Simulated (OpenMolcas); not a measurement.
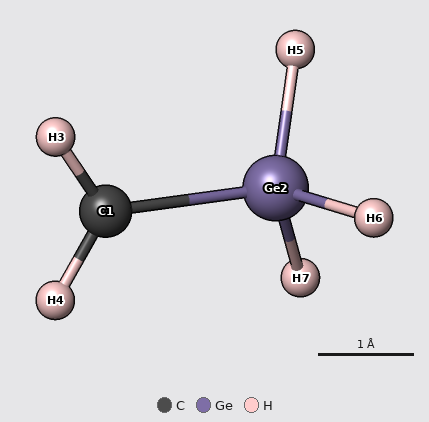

**Figure 1.** The structure (ball-and-stick view, seen at a tilt; atoms are numbered from 1 in the order of the input). Sticks mark near contacts.

Single-point calculation, with input and output: CH$_{5}$Ge (part 1 of 2)

The run: single-point calculation of CH$_{5}$Ge, multiplicity 2, SMILES [CH2][GeH3]. Method and program: TM/Sadlej_pVTZ, UKS, C-PCM solvent acetonitrile (OpenMolcas 26.06).

The geometry comes from this level: PBE0-D4/def2-TZVP.

Output
```
--- Start Module: gateway ---

                                              &GATEWAY

                       available to each process: 1.9 GB of memory, 1 thread

++    Symmetry information:
      ---------------------

                    Character Table for C1

                             E
                    a        1  x, y, xy, Rz, z, xz, Ry, yz, Rx, I
--

++    Basis set information:
      ----------------------

      Basis set label: C.SADLEJ_PVTZ.........

      Electronic valence basis set:
      ------------------
      Associated Effective Charge   6.000000 au
      Associated Actual Charge      6.000000 au
      Nuclear Model: Point charge

      Shell  nPrim  nBasis  Cartesian Spherical Contaminant
         s      10       5        X
         p       6       3        X
         d       4       2                 X

      Basis set label: GE.SADLEJ_PVTZ.........

      Electronic valence basis set:
      ------------------
      Associated Effective Charge  32.000000 au
      Associated Actual Charge     32.000000 au
      Nuclear Model: Point charge

      Shell  nPrim  nBasis  Cartesian Spherical Contaminant
         s      15       9        X
         p      12       7        X
         d       9       4                 X
         f       4       2                 X

      Basis set label: H.SADLEJ_PVTZ.........

      Electronic valence basis set:
      ------------------
      Associated Effective Charge   1.000000 au
      Associated Actual Charge      1.000000 au
      Nuclear Model: Point charge

      Shell  nPrim  nBasis  Cartesian Spherical Contaminant
         s       6       3        X
         p       4       2        X
--

++    Molecular structure info:
      -------------------------

                    ************************************************
                    **** Cartesian Coordinates / bohr, angstrom ****
                    ************************************************

     Center  Label                x              y              z                     x              y              z
        1      C1              -0.445786      -2.153343       0.206358             -0.235900      -1.139500       0.109200
        2      GE2              0.330135       1.369296      -0.175556              0.174700       0.724600      -0.092900
        3      H3              -2.218161      -2.950429      -0.442385             -1.173800      -1.561300      -0.234100
        4      H4               0.830724      -3.451207       1.146308              0.439600      -1.826300       0.606600
        5      H5              -0.816740       2.382378      -2.646750             -0.432200       1.260700      -1.400600
        6      H6              -0.774032       2.920005       2.032400             -0.409600       1.545200       1.075500
        7      H7               3.209700       1.754989      -0.206547              1.698500       0.928700      -0.109300

                    ***************************************
                    *    InterNuclear Distances / bohr    *
                    ***************************************

               1 C1            2 GE2           3 H3            4 H4            5 H5            6 H6
    1 C1       0.000000
    2 GE2      3.627243        0.000000
    3 H3       2.048786        5.022453        0.000000
    4 H4       2.048764        5.023460        3.474251        0.000000
    5 H5       5.371275        2.906624        5.938185        7.150674        0.000000
    6 H6       5.401947        2.915296        6.532386        6.629686        4.710129        0.000000
    7 H7       5.367320        2.905445        7.187367        5.881685        4.749781        4.715959

               7 H7
    7 H7       0.000000

                    *******************************************
                    *    InterNuclear Distances / angstrom    *
                    *******************************************

               1 C1            2 GE2           3 H3            4 H4            5 H5            6 H6
    1 C1       0.000000
    2 GE2      1.919455        0.000000
    3 H3       1.084171        2.657768        0.000000
    4 H4       1.084159        2.658301        1.838494        0.000000
    5 H5       2.842356        1.538119        3.142352        3.783974        0.000000
    6 H6       2.858587        1.542708        3.456790        3.508279        2.492493        0.000000
    7 H7       2.840264        1.537495        3.803391        3.112454        2.513476        2.495578

               7 H7
    7 H7       0.000000

                    **************************************
                    *    Valence Bond Angles / degree    *
                    **************************************
                          Atom centers                 Phi
                      3 H3       1 C1       4 H4       115.96
                      5 H5       2 GE2      6 H6       108.00
                      5 H5       2 GE2      7 H7       109.62
                      6 H6       2 GE2      7 H7       108.23
--

            Nuclear Potential Energy            109.72082594 au

--- Stop Module: gateway /rc=_RC_ALL_IS_WELL_ ---

--- Start Module: seward ---

                                              &SEWARD

                       available to each process: 1.9 GB of memory, 1 thread

               SEWARD will generate:
                  Multipole Moment integrals up to order  2
                  Kinetic Energy integrals
                  Nuclear Attraction integrals (point charge)
                  One-Electron Hamiltonian integrals
                  Velocity integrals
                  Reaction Field integrals (PCM)
                  Orbital angular momentum around (  0.2120   0.8360  -0.1167 )
                  Velocity quadrupole around (  0.2120   0.8360  -0.1167 )
                  Cholesky decomposed two-electron repulsion integrals
                   - CD Threshold:   1.00E-06

                   Integrals are discarded if absolute value <: 1.00E-40
                   Integral cutoff threshold is set to       <: 1.00E-40

            Nuclear Potential Energy            109.72082594 au

      Basis set specifications :
      Symmetry species         a
      Basis functions          133

--- Stop Module: seward /rc=_RC_ALL_IS_WELL_ ---
--- Module seward spent 15 seconds ---

--- Start Module: scf ---

                                                &SCF

                       available to each process: 1.9 GB of memory, 1 thread

++    Input section:
      --------------

      Header of the integral files:

      Cartesian coordinates in angstrom:
      -----------------------------------------------------
      No.  Label        X            Y            Z
      -----------------------------------------------------
       1   C1        -0.23590000  -1.13950000   0.10920000
       2   GE2        0.17470000   0.72460000  -0.09290000
       3   H3        -1.17380000  -1.56130000  -0.23410000
       4   H4         0.43960000  -1.82630000   0.60660000
       5   H5        -0.43220000   1.26070000  -1.40060000
       6   H6        -0.40960000   1.54520000   1.07550000
       7   H7         1.69850000   0.92870000  -0.10930000
      -----------------------------------------------------
      Nuclear repulsion energy =  109.72082594
--

++    Orbital specifications:
      -----------------------

      Symmetry species               1
                                     a
      Frozen orbitals                0
      Occupied orbitals alpha       22
      Occupied orbitals beta        21
      Secondary orbitals alpha     111
      Secondary orbitals beta      112
      Deleted orbitals               0
      Total number of orbitals     133
      Number of basis functions    133
--

      Molecular charge                           0.000

      Polarizable Continuum Model (PCM) activated
      Solvent: acetonitrile
      Version: Conductor
      Average area for surface element on the cavity boundary: 0.4000 angstrom^2
      Minimum radius for added spheres: 0.2000 angstrom
      Calculation type: equilibrium

      Numerical integration parameters
      --------------------------------
      Radial quadrature type:                         MHL
      Size of radial grid:                            75
      Lebedev angular grid:                           29
      Angular grid pruned with the crowding factor:  3.00E+00
                                 and fading factor:  6.00E+00
      Screening threshold for integral computation:   1.00E-11
      Radial quadrature accuracy:                     1.00E-25
      Maximum batch size:                             128
      AO values are stored on disk
      The same grid will be used for all iterations.

      DFT functional specifications
      -----------------------------
      Using Libxc version: 6.2.2
      Please cite the following reference:
      S. Lehtola, C. Steigemann, M. J.T. Oliveira, and M. A.L. Marques.,  SoftwareX 7, 1–5 (2018) doi:10.1016/j.softx.2017.11.002

      * Tao and Mo 2016 exchange
        - J. Tao and Y. Mo.,  Phys. Rev. Lett. 117, 073001 (2016) doi:10.1103/PhysRevLett.117.073001
      * Tao and Mo 2016 correlation
        - J. Tao and Y. Mo.,  Phys. Rev. Lett. 117, 073001 (2016) doi:10.1103/PhysRevLett.117.073001

++    Optimization specifications:
      ----------------------------

      SCF Algorithm: LK-Cholesky USCF
      LK screening threshold:                     4.50E-02
      Local-Exchange (LK) algorithm.
       - the density matrix is decomposed
      D(i)-D(i-1) density differences are used
      Number of density matrices in core                 5
      Maximum number of NDDO SCF iterations            400
      Maximum number of HF SCF iterations              400
      Threshold for SCF energy change             1.00E-09
      Threshold for density matrix                1.00E-04
      Threshold for Fock matrix                   1.50E-04
      Threshold for linear dependence             1.00E-09
      Threshold at which DIIS is turned on        1.50E-01
      Maximum depth in the DIIS procedure                5
      Maximum depth in the BFGS Hessian update          30
      Threshold at which QNR/C2DIIS is turned on  7.50E-02
      Threshold for Norm(delta) (QNR/C2DIIS)      1.00E-03
      All orbitals punched on: UHFORB
--

      Input vectors read from INPORB
      Orbital file label: *Guess orbitals

++ Convergence information
                               UHF [...]      iterations: Energy and convergence statistics

Iter     Tot. [...]      One-elec.       Two-elec.     Energy      Max Dij or  Max Fij      DNorm      TNorm      AccCon     Time
         Energy          Energy          Energy        Change      Delta Norm                                                in Sec.

 The total and one-electron energies are shifted by a value of      2000. a.u.

   1  -115.484289132  -922.987431615   860.769291415   0.00E+00    3.84E-01*   3.25E+01*    1.81E+03   3.96E+02   None         4.
   2  -117.386945053  -930.252669814   866.131873694  -1.90E+00*   1.62E-01*   1.78E-01*    1.81E+03   3.97E+02   EDIIS        3.
   3  -117.410634690  -923.353401800   859.208916043  -2.37E-02*   3.64E-02*   2.59E-02*    4.00E+00   3.96E+02   EDIIS        3.
   4  -117.442718656  -928.501924189   864.325354465  -3.21E-02*   2.46E-02*   1.25E-02*    7.64E-01   3.97E+02   c2DIIS       3.
   5  -117.442269188  -924.933646913   860.757526658   4.49E-04*   1.50E-01*   2.47E-02*    4.24E-01   3.96E+02   QNRc2DIIS    3.
   6  -117.440106118  -929.715585514   865.541628329   2.16E-03*   7.76E-02*   4.04E-02*    6.12E-01   3.97E+02   QNRc2DIIS    3.
   7  -117.444685391  -926.919384794   862.740848336  -4.58E-03*   6.30E-03*   2.09E-03*    3.94E-01   3.97E+02   QNRc2DIIS    3.
   8  -117.444699858  -926.928736384   862.750185458  -1.45E-05*   8.01E-04    6.64E-05     3.35E-02   3.97E+02   QNRc2DIIS    3.
   9  -117.444700067  -926.928831917   862.750280782  -2.09E-07*   2.25E-04    3.38E-05     2.99E-03   3.97E+02   QNRc2DIIS    3.
  10  -117.444700096  -926.927343659   862.748792496  -2.90E-08*   1.48E-04    1.08E-05     8.26E-04   3.97E+02   QNRc2DIIS    3.
  11  -117.444700101  -926.926697760   862.748146592  -4.75E-09*   3.18E-05    2.97E-06     6.57E-04   3.97E+02   QNRc2DIIS    3.
  12  -117.444700101  -926.926652019   862.748100851  -1.60E-10    1.26E-05    1.51E-06     1.26E-04   3.97E+02   QNRc2DIIS    3.

       Convergence after  12 Iterations
--

 *****************************************************************************************************************************
 *                                             SCF/KS-DFT Program, Final results                                             *
 *                                                       Final Results                                                       *
 *****************************************************************************************************************************

::    Total KS-DFT energy                           -2117.4447001010
      One-electron energy                           -2926.9266520188
      Two-electron energy                             862.7481008506
      Nuclear repulsion energy                        -53.2661489328
      Kinetic energy (interpolated)                  2114.9057943386
      Virial theorem                                    1.0012004817
      Total spin, S(S+1)                                0.7550126977
      Total spin, S                                     0.5025032158
      Max non-diagonal density matrix element           0.0000034364
      Max non-diagonal Fock matrix element              0.0000005526

      All orbitals with orbital energies smaller than  E(LUMO)+0.5 are printed

++    Molecular orbitals:
      -------------------

      Title: UKS-DFT orbitals (alpha)

      Molecular orbitals for symmetry species 1: a

          Orbital            1         2         3         4         5         6         7         8         9        10
          Energy         -397.5856  -49.2325  -43.7347  -43.7347  -43.7345   -9.9974   -6.0120   -4.1922   -4.1922   -4.1918
          Occ. No.          1.0000    1.0000    1.0000    1.0000    1.0000    1.0000    1.0000    1.0000    1.0000    1.0000

          Orbital           11        12        13        14        15        16        17        18        19        20
          Energy           -1.0661   -1.0660   -1.0659   -1.0636   -1.0635   -0.6296   -0.4887   -0.3790   -0.3129   -0.3035
          Occ. No.          1.0000    1.0000    1.0000    1.0000    1.0000    1.0000    1.0000    1.0000    1.0000    1.0000

          Orbital           21        22        23        24        25        26        27        28        29        30
          Energy           -0.2995   -0.2022   -0.0066    0.0038    0.0241    0.0266    0.0270    0.0319    0.0344    0.0536
          Occ. No.          1.0000    1.0000    0.0000    0.0000    0.0000    0.0000    0.0000    0.0000    0.0000    0.0000

          Orbital           31        32        33        34        35        36        37        38        39        40
          Energy            0.0699    0.0797    0.0838    0.0877    0.1005    0.1091    0.1144    0.1153    0.1228    0.1295
          Occ. No.          0.0000    0.0000    0.0000    0.0000    0.0000    0.0000    0.0000    0.0000    0.0000    0.0000

          Orbital           41        42        43        44        45        46        47        48        49        50
          Energy            0.1347    0.1446    0.1495    0.1579    0.1644    0.1996    0.2036    0.2107    0.2262    0.2449
          Occ. No.          0.0000    0.0000    0.0000    0.0000    0.0000    0.0000    0.0000    0.0000    0.0000    0.0000

          Orbital           51        52        53        54        55        56        57        58        59        60
          Energy            0.2585    0.2711    0.2945    0.3066    0.3080    0.3159    0.3258    0.3293    0.3406    0.3493
          Occ. No.          0.0000    0.0000    0.0000    0.0000    0.0000    0.0000    0.0000    0.0000    0.0000    0.0000
```

Run time: the OpenMolcas run behind this (7 atoms in its input) took 61 s of wall time on one thread of Arm Neoverse N1. The command was `pymolcas run.input > run.log`. The host was shared, so the time is rough.
